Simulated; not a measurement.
**Run report: AlN, geometry relaxation (part 1 of 2)**

AlN (F-43m, 2 atoms in the cell), computed with DFT LDA, scalar-relativistic, plane waves, PAW, no spin polarisation.

The structure derives from a Materials Project entry. It belongs to a series of runs on one base structure; here: relaxed at 40 GPa. Figures and captions count atoms from 1; the log counts them from 0 in places.

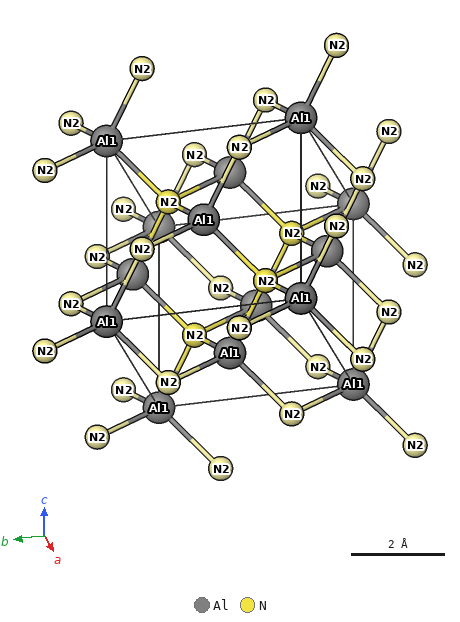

Figure 1. The starting structure (ball-and-stick view of the cell 4 times as large as that of the calculation, set on its symmetry axes, seen at an oblique angle; neighbours outside the cell are drawn fainter; atoms are numbered from 1 in the order of the input).

Input:
```yaml
crystal:
  lattice:
    - [0.0, 2.1711406866, 2.1711406866]
    - [2.1711406866, 0.0, 2.1711406866]
    - [2.1711406866, 2.1711406866, 0.0]
  atoms:
    - { symbol: Al, position: [0.0, 0.0, 0.0] }
    - { symbol: "N", position: [0.75, 0.75, 0.75] }
basis:
  ecutwfc: 420
kpoints:
  mp_grid: { grid: [10, 10, 10] }
hamiltonian:
  xc: lda
scf:
  occupations: { method: fixed }
output:
  forces: true
  stress: true
  eigenvalues: true
  write_density: true
  write_potential: true
  elf: true
  volumetric_format: npy
relax:
  adjacent_minimum: "off"
  f_tol: 0.001
  max_steps: 60
  cell: { stress_tol: 0.02, p_target: 40.0 }
```

Command:
```bash
dft run input.yaml --threads 1 --pin off --max-ram 3072MiB --backend cpu --events-out ev --progress --plain --runs-dir out
```

The program's output:
```
Engine: dft, aarch64-unknown-linux-gnu
Pseudopotentials: kind: paw
Pseudopotential: Al, paw, valence charge 3, recommended cutoff 420 eV (normal), Al.paw
Pseudopotential: N, paw, valence charge 5, recommended cutoff 420 eV (normal), N.paw
Functional definition: SPW92
  exchange = slater_x
  correlation = pw_c
Crystal: 2 atoms, lattice volume = 20.469 Å³
Basis set: ecut = 420 eV, 411 PW (Γ)
Bands: 8, of which v1, the nominal top of the filled ones, is band 4 counted from 1 (3 counted from 0)
Symmetry: 24 space group operations
Space group: F-43m (ITA 216), of the structure as read, at distance tolerance 2.7e-5 Å
k-points: 47 of 1000 (time reversal used)
Non-local potential: Al, projectors of the file, l = 0: 2, l = 1: 2, l = 2: 1
Non-local potential: N, projectors of the file, l = 0: 2, l = 1: 2, l = 2: 1
PAW form: soft (Blöchl's): semilocal exchange-correlation on the pseudo side does not see the compensation charge
PAW frozen core: Al, regenerated for the run's functional, and the local potential with it (the file was generated under x = pbe(κ = 0.804, μ = 0.2195149727645171), c = pbe(β = 0.06672455060314922))
PAW frozen core: N, regenerated for the run's functional, and the local potential with it (the file was generated under x = pbe(κ = 0.804, μ = 0.2195149727645171), c = pbe(β = 0.06672455060314922))
PAW one-centre angular grid: Al, 110 points (default); XC on 64 Gauss nodes
PAW one-centre angular grid: N, 110 points (default); XC on 64 Gauss nodes
Initial density: superposition of atomic densities (neutral atoms: chi_scale 0, normalization atom), corrected by the library's trained network
Initial wavefunctions: pseudopotential atomic-orbital guess
Functional: x = slater, c = lda
SCF iter   1: F=—  HF=-889.817610 eV  |F-HF|=—  |Δ(HF+E_count)|=         —  Δρ=8.93e-3  dr2=1.85e-2  ethr=1.77e-3  ⟨swp⟩=4.6  Hψ=2510  notcnv=0  defer=7
preconditioner: auto → none  [insulator: Δε(μ)=3.117 eV  Ē_g=15.318 eV  n_scr=0 (ndim 8)  ℏωp=23.2 eV  f_vac=0.000  ε∞_Penn≈3.3]
SCF iter   2: F=—  HF=-889.812774 eV  |F-HF|=—  |Δ(HF+E_count)|=   4.84e-3  Δρ=4.82e-3  dr2=2.63e-3  ethr=2.31e-4  ⟨swp⟩=2.4  Hψ=903  notcnv=0  defer=92
SCF iter   3: F=—  HF=-889.811920 eV  |F-HF|=—  |Δ(HF+E_count)|=   8.54e-4  Δρ=1.50e-3  dr2=1.80e-4  ethr=3.28e-5  ⟨swp⟩=2.5  Hψ=614  notcnv=0  defer=83
SCF iter   4: F=—  HF=-889.811836 eV  |F-HF|=—  |Δ(HF+E_count)|=   8.34e-5  Δρ=1.09e-4  dr2=9.68e-7  ethr=2.25e-6  ⟨swp⟩=2.9  Hψ=577  notcnv=0  defer=60
SCF iter   5: F=—  HF=-889.811836 eV  |F-HF|=—  |Δ(HF+E_count)|=   1.66e-7  Δρ=5.22e-6  dr2=2.33e-9  ethr=1.21e-8  ⟨swp⟩=1.9  Hψ=431  notcnv=0
SCF iter   6: F=-889.811836 eV  HF=-889.811836 eV  |F-HF|=1.71e-12  |Δ(HF+E_count)|=  9.53e-10  Δρ=3.45e-7  dr2=7.33e-12  ethr=2.91e-11  ⟨swp⟩=5.2  Hψ=2297  notcnv=0
SCF 1 converged in 6 iterations: F = -889.811836 eV  dr2 = 7.33e-12
  greatest PAW one-centre occupation: 0.782 electrons in one spin orbital (limit 2), on the N atom at site 1 (counted from 0), in its partial waves of l = 0
relax step   1: F+E_penalty+E_count = -889.81183649 eV  Δ(F+E_penalty+E_count) = +0.000e0 eV  max|allowed force component| = 2.267e-16 eV/Å  Δτ_max = 0.0000 Å  P = -0.001 GPa  Ω = 20.469 Å³  (6 SCF iters, dr2 threshold 1.00e-7 eV, accepted)
Crystal: 2 atoms, lattice volume = 18.630 Å³
Basis set: ecut = 420 eV, 339 PW (Γ)
Initial density: handed on by an earlier stage of this run
Initial wavefunctions: those handed on with the density
iter 1 solved again at ethr=1.45e-3 eV; its pass at ethr=3.10e-3 eV (dr2=1.16e-1 eV) is discarded
SCF iter   1: F=—  HF=-889.729763 eV  |F-HF|=—  |Δ(HF+E_count)|=         —  Δρ=2.41e-2  dr2=1.16e-1  ethr=1.45e-3  ⟨swp⟩=1.0  Hψ=2998  notcnv=0
preconditioner: auto → none  [insulator: Δε(μ)=3.647 eV  Ē_g=16.498 eV  n_scr=0 (ndim 8)  ℏωp=24.3 eV  f_vac=0.000  ε∞_Penn≈3.2]
SCF iter   2: F=—  HF=-889.695652 eV  |F-HF|=—  |Δ(HF+E_count)|=   3.41e-2  Δρ=1.01e-2  dr2=1.26e-2  ethr=1.45e-3  ⟨swp⟩=2.4  Hψ=643  notcnv=0  defer=91
SCF iter   3: F=—  HF=-889.691108 eV  |F-HF|=—  |Δ(HF+E_count)|=   4.54e-3  Δρ=1.99e-3  dr2=4.70e-4  ethr=1.58e-4  ⟨swp⟩=2.4  Hψ=658  notcnv=0  defer=90
SCF iter   4: F=—  HF=-889.690646 eV  |F-HF|=—  |Δ(HF+E_count)|=   4.62e-4  Δρ=1.54e-4  dr2=2.03e-6  ethr=5.88e-6  ⟨swp⟩=3.0  Hψ=660  notcnv=0  defer=92
SCF iter   5: F=—  HF=-889.690645 eV  |F-HF|=—  |Δ(HF+E_count)|=   1.06e-6  Δρ=9.82e-6  dr2=1.53e-8  ethr=2.50e-9  ⟨swp⟩=8.7  Hψ=2688  notcnv=0
SCF iter   6: F=-889.690645 eV  HF=-889.690645 eV  |F-HF|=2.00e-11  |Δ(HF+E_count)|=   4.17e-9  Δρ=9.97e-7  dr2=7.06e-11  ethr=1.91e-10  ⟨swp⟩=4.9  Hψ=1791  notcnv=0
SCF 2 converged in 6 iterations: F = -889.690645 eV  dr2 = 7.06e-11
  greatest PAW one-centre occupation: 0.789 electrons in one spin orbital (limit 2), on the N atom at site 1 (counted from 0), in its partial waves of l = 0
relax step   2: F+E_penalty+E_count = -889.69064539 eV  Δ(F+E_penalty+E_count) = +1.212e-1 eV  max|allowed force component| = 1.261e-16 eV/Å  Δτ_max = 0.0000 Å  P = +24.223 GPa  Ω = 18.630 Å³  energy of the carried Pulay correction = +8.036e-3 eV  (6 SCF iters, dr2 threshold 2.00e-7 eV, accepted)
Crystal: 2 atoms, lattice volume = 17.602 Å³
Basis set: ecut = 420 eV, 331 PW (Γ)
iter 1 solved again at ethr=5.85e-4 eV; its pass at ethr=3.10e-3 eV (dr2=4.68e-2 eV) is discarded
SCF iter   1: F=—  HF=-889.498593 eV  |F-HF|=—  |Δ(HF+E_count)|=         —  Δρ=1.61e-2  dr2=4.79e-2  ethr=5.85e-4  ⟨swp⟩=1.0  Hψ=2935  notcnv=0  defer=2
preconditioner: auto → none  [insulator: Δε(μ)=3.539 eV  Ē_g=17.028 eV  n_scr=0 (ndim 8)  ℏωp=25.0 eV  f_vac=0.000  ε∞_Penn≈3.2]
SCF iter   2: F=—  HF=-889.483826 eV  |F-HF|=—  |Δ(HF+E_count)|=   1.48e-2  Δρ=6.16e-3  dr2=4.17e-3  ethr=5.85e-4  ⟨swp⟩=2.3  Hψ=638  notcnv=0  defer=92
SCF iter   3: F=—  HF=-889.482202 eV  |F-HF|=—  |Δ(HF+E_count)|=   1.62e-3  Δρ=1.29e-3  dr2=1.70e-4  ethr=5.22e-5  ⟨swp⟩=2.5  Hψ=629  notcnv=0  defer=92
SCF iter   4: F=—  HF=-889.482007 eV  |F-HF|=—  |Δ(HF+E_count)|=   1.95e-4  Δρ=9.67e-5  dr2=7.50e-7  ethr=2.13e-6  ⟨swp⟩=2.9  Hψ=637  notcnv=0  defer=90
SCF iter   5: F=-889.482007 eV  HF=-889.482007 eV  |F-HF|=2.72e-9  |Δ(HF+E_count)|=   3.18e-7  Δρ=6.00e-6  dr2=4.88e-9  ethr=2.50e-9  ⟨swp⟩=9.2  Hψ=2785  notcnv=0
SCF 3 converged in 5 iterations: F = -889.482007 eV  dr2 = 4.88e-9
  greatest PAW one-centre occupation: 0.794 electrons in one spin orbital (limit 2), on the N atom at site 1 (counted from 0), in its partial waves of l = 0
relax step   3: F+E_penalty+E_count = -889.48200685 eV  Δ(F+E_penalty+E_count) = +2.086e-1 eV  max|allowed force component| = 1.191e-16 eV/Å  Δτ_max = 0.0000 Å  P = +43.055 GPa  Ω = 17.602 Å³  energy of the carried Pulay correction = +1.287e-2 eV  (5 SCF iters, dr2 threshold 2.00e-7 eV, accepted)
Crystal: 2 atoms, lattice volume = 17.761 Å³
iter 1 solved again at ethr=1.65e-5 eV; its pass at ethr=3.10e-3 eV (dr2=1.32e-3 eV) is discarded
SCF iter   1: F=—  HF=-889.522824 eV  |F-HF|=—  |Δ(HF+E_count)|=         —  Δρ=2.67e-3  dr2=1.33e-3  ethr=1.65e-5  ⟨swp⟩=1.0  Hψ=2631  notcnv=0  defer=9
preconditioner: auto → none  [insulator: Δε(μ)=3.266 eV  Ē_g=16.807 eV  n_scr=0 (ndim 8)  ℏωp=24.9 eV  f_vac=0.000  ε∞_Penn≈3.2]
SCF iter   2: F=—  HF=-889.522419 eV  |F-HF|=—  |Δ(HF+E_count)|=   4.05e-4  Δρ=1.03e-3  dr2=1.17e-4  ethr=1.65e-5  ⟨swp⟩=2.3  Hψ=639  notcnv=0  defer=92
SCF iter   3: F=—  HF=-889.522374 eV  |F-HF|=—  |Δ(HF+E_count)|=   4.46e-5  Δρ=2.12e-4  dr2=4.56e-6  ethr=1.46e-6  ⟨swp⟩=2.6  Hψ=581  notcnv=0  defer=42
SCF iter   4: F=-889.522369 eV  HF=-889.522369 eV  |F-HF|=8.75e-9  |Δ(HF+E_count)|=   5.22e-6  Δρ=1.48e-5  dr2=1.88e-8  ethr=2.50e-9  ⟨swp⟩=7.7  Hψ=2841  notcnv=0
SCF 4 converged in 4 iterations: F = -889.522369 eV  dr2 = 1.88e-8
  greatest PAW one-centre occupation: 0.793 electrons in one spin orbital (limit 2), on the N atom at site 1 (counted from 0), in its partial waves of l = 0
relax step   4: F+E_penalty+E_count = -889.52236905 eV  Δ(F+E_penalty+E_count) = -4.036e-2 eV  max|allowed force component| = 1.342e-16 eV/Å  Δτ_max = 0.0000 Å  P = +39.833 GPa  Ω = 17.761 Å³  energy of the carried Pulay correction = +1.211e-2 eV  (4 SCF iters, dr2 threshold 2.00e-7 eV, accepted)
Crystal: 2 atoms, lattice volume = 17.753 Å³
iter 1 solved again at ethr=4.36e-8 eV; its pass at ethr=3.10e-3 eV (dr2=3.49e-6 eV) is discarded
SCF iter   1: F=—  HF=-889.520344 eV  |F-HF|=—  |Δ(HF+E_count)|=         —  Δρ=1.41e-4  dr2=3.52e-6  ethr=4.36e-8  ⟨swp⟩=1.0  Hψ=2624  notcnv=0
preconditioner: auto → none  [insulator: Δε(μ)=3.306 eV  Ē_g=16.830 eV  n_scr=0 (ndim 8)  ℏωp=24.9 eV  f_vac=0.000  ε∞_Penn≈3.2]
SCF iter   2: F=—  HF=-889.520343 eV  |F-HF|=—  |Δ(HF+E_count)|=   1.05e-6  Δρ=5.01e-5  dr2=3.05e-7  ethr=4.36e-8  ⟨swp⟩=2.3  Hψ=540  notcnv=0
SCF iter   3: F=-889.520343 eV  HF=-889.520343 eV  |F-HF|=1.02e-8  |Δ(HF+E_count)|=   1.15e-7  Δρ=8.38e-6  dr2=7.27e-9  ethr=8.66e-10  ⟨swp⟩=8.9  Hψ=2700  notcnv=0
SCF 5 converged in 3 iterations: F = -889.520343 eV  dr2 = 7.27e-9
relax step   5: F+E_penalty+E_count = -889.52034324 eV  Δ(F+E_penalty+E_count) = +2.026e-3 eV  max|allowed force component| = 1.584e-16 eV/Å  Δτ_max = 0.0000 Å  P = +39.997 GPa  Ω = 17.753 Å³  energy of the carried Pulay correction = +1.215e-2 eV  (3 SCF iters, dr2 threshold 6.93e-8 eV, accepted)
Initial wavefunctions: pseudopotential atomic-orbital guess (no wavefunctions were taken with the density)
iter 1 solved again at ethr=1.20e-7 eV; its pass at ethr=3.10e-3 eV (dr2=9.59e-6 eV) is discarded
SCF iter   1: F=—  HF=-889.514845 eV  |F-HF|=—  |Δ(HF+E_count)|=         —  Δρ=6.89e-4  dr2=1.12e-5  ethr=1.20e-7  ⟨swp⟩=2.6  Hψ=3519  notcnv=0  defer=61
preconditioner: auto → none  [insulator: Δε(μ)=3.303 eV  Ē_g=16.830 eV  n_scr=0 (ndim 8)  ℏωp=24.9 eV  f_vac=0.000  ε∞_Penn≈3.2]
SCF iter   2: F=—  HF=-889.514848 eV  |F-HF|=—  |Δ(HF+E_count)|=   2.63e-6  Δρ=3.30e-4  dr2=2.92e-6  ethr=1.20e-7  ⟨swp⟩=2.6  Hψ=550  notcnv=0  defer=26
SCF iter   3: F=—  HF=-889.514850 eV  |F-HF|=—  |Δ(HF+E_count)|=   2.15e-6  Δρ=1.08e-4  dr2=7.55e-7  ethr=3.65e-8  ⟨swp⟩=2.1  Hψ=521  notcnv=0  defer=3
SCF iter   4: F=—  HF=-889.514849 eV  |F-HF|=—  |Δ(HF+E_count)|=   9.00e-7  Δρ=8.41e-6  dr2=3.23e-9  ethr=9.43e-9  ⟨swp⟩=2.5  Hψ=544  notcnv=0
SCF iter   5: F=-889.514849 eV  HF=-889.514849 eV  |F-HF|=3.41e-13  |Δ(HF+E_count)|=  3.95e-10  Δρ=1.27e-7  dr2=1.57e-12  ethr=1.00e-12  ⟨swp⟩=5.7  Hψ=2203  notcnv=0
SCF 6 converged in 5 iterations: F = -889.514849 eV  dr2 = 1.57e-12
relax step   6: F+E_penalty+E_count = -889.51484925 eV  Δ(F+E_penalty+E_count) = +5.494e-3 eV  max|allowed force component| = 1.457e-16 eV/Å  Δτ_max = 0.0000 Å  P = +39.310 GPa  Ω = 17.753 Å³  stress off target by 6.90e-1 GPa  SCF on the basis re-selected at this cell (its energy is not comparable with the rows above)  (5 SCF iters)
basis re-selected at this cell: Δ(F+E_penalty+E_count) = +5.494e-3 eV, ΔP = -0.687 GPa vs the last step (what re-selecting the basis moved, of the pressure what is left beyond the Pulay correction that the steps carried, after the strain that the cell walked since its last selection, with what the two solves' SCF thresholds leave and, on support functions, any second-order correction that the steps lacked; it is no measure of the basis error at this ecutwfc). The dense FFT grid was sized anew with the basis: this SCF ran on 20×20×20 points, the steps before it on 24×24×24, so part of this shift can come from that change (see relax.cell in the input reference). This SCF's stress stands 6.90e-1 GPa from its target on what of the cell is left free (relax.cell.stress_tol is 2.00e-2 GPa) and its largest allowed force component is 1.46e-16 eV/Å (relax.f_tol is 1.00e-3 eV/Å): not within both, so this SCF does not close the relaxation
Crystal: 2 atoms, lattice volume = 17.718 Å³
iter 1 solved again at ethr=7.82e-7 eV; its pass at ethr=3.10e-3 eV (dr2=6.26e-5 eV) is discarded
SCF iter   1: F=—  HF=-889.506340 eV  |F-HF|=—  |Δ(HF+E_count)|=         —  Δρ=5.85e-4  dr2=6.35e-5  ethr=7.82e-7  ⟨swp⟩=1.0  Hψ=2623  notcnv=0
preconditioner: auto → none  [insulator: Δε(μ)=3.313 eV  Ē_g=16.854 eV  n_scr=0 (ndim 8)  ℏωp=25.0 eV  f_vac=0.000  ε∞_Penn≈3.2]
SCF iter   2: F=—  HF=-889.506321 eV  |F-HF|=—  |Δ(HF+E_count)|=   1.95e-5  Δρ=2.24e-4  dr2=5.58e-6  ethr=7.82e-7  ⟨swp⟩=2.3  Hψ=546  notcnv=0  defer=11
SCF iter   3: F=—  HF=-889.506318 eV  |F-HF|=—  |Δ(HF+E_count)|=   2.16e-6  Δρ=4.60e-5  dr2=2.16e-7  ethr=6.97e-8  ⟨swp⟩=2.5  Hψ=537  notcnv=0
SCF iter   4: F=-889.506318 eV  HF=-889.506318 eV  |F-HF|=4.07e-10  |Δ(HF+E_count)|=   2.47e-7  Δρ=3.32e-6  dr2=9.24e-10  ethr=2.50e-9  ⟨swp⟩=9.0  Hψ=2699  notcnv=0
SCF 7 converged in 4 iterations: F = -889.506318 eV  dr2 = 9.24e-10
relax step   7: F+E_penalty+E_count = -889.50631815 eV  Δ(F+E_penalty+E_count) = +8.531e-3 eV  max|allowed force component| = 1.596e-16 eV/Å  Δτ_max = 0.0000 Å  P = +40.015 GPa  Ω = 17.718 Å³  energy of the carried Pulay correction = +1.463e-4 eV  (4 SCF iters, dr2 threshold 2.00e-7 eV, accepted)
iter 1 solved again at ethr=2.85e-8 eV; its pass at ethr=3.10e-3 eV (dr2=2.28e-6 eV) is discarded
SCF iter   1: F=—  HF=-889.506089 eV  |F-HF|=—  |Δ(HF+E_count)|=         —  Δρ=2.16e-5  dr2=1.33e-8  ethr=2.85e-8  ⟨swp⟩=2.8  Hψ=3567  notcnv=0  defer=60
preconditioner: auto → none  [insulator: Δε(μ)=3.305 eV  Ē_g=16.851 eV  n_scr=0 (ndim 8)  ℏωp=25.0 eV  f_vac=0.000  ε∞_Penn≈3.2]
SCF iter   2: F=—  HF=-889.506090 eV  |F-HF|=—  |Δ(HF+E_count)|=   1.01e-6  Δρ=9.96e-6  dr2=3.20e-9  ethr=1.67e-10  ⟨swp⟩=2.5  Hψ=559  notcnv=0  defer=25
SCF iter   3: F=—  HF=-889.506090 eV  |F-HF|=—  |Δ(HF+E_count)|=   1.01e-9  Δρ=3.62e-6  dr2=5.87e-10  ethr=4.00e-11  ⟨swp⟩=2.0  Hψ=517  notcnv=0  defer=25
SCF iter   4: F=-889.506090 eV  HF=-889.506090 eV  |F-HF|=1.02e-12  |Δ(HF+E_count)|=  6.25e-12  Δρ=2.68e-7  dr2=3.00e-12  ethr=1.00e-12  ⟨swp⟩=5.8  Hψ=2364  notcnv=0
SCF 8 converged in 4 iterations: F = -889.506090 eV  dr2 = 3.00e-12
relax step   8: F+E_penalty+E_count = -889.50609037 eV  Δ(F+E_penalty+E_count) = +2.278e-4 eV  max|allowed force component| = 1.608e-16 eV/Å  Δτ_max = 0.0000 Å  P = +40.003 GPa  Ω = 17.718 Å³  stress off target by 3.31e-3 GPa  SCF on the basis re-selected at this cell (its energy is not comparable with the rows above)  (4 SCF iters)
```

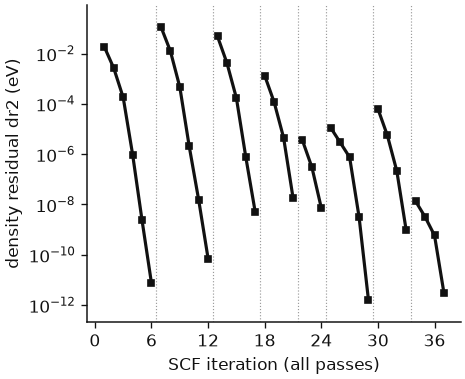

Figure 2. Convergence of the self-consistent field: density residual dr2 against the SCF iteration. The dotted lines part the SCF passes of the relaxation: geometry steps, rejected trials and re-solves on a re-selected basis. The 8 passes take 3 to 6 iterations each, 37 in all.

Timing: the LDA cell relaxation behind this (2 atoms in its input) took 9.6 s (wall time) on one thread of Arm Neoverse V1, with a peak memory of 0.27 GiB. The host was shared with other jobs. The program was a development build.
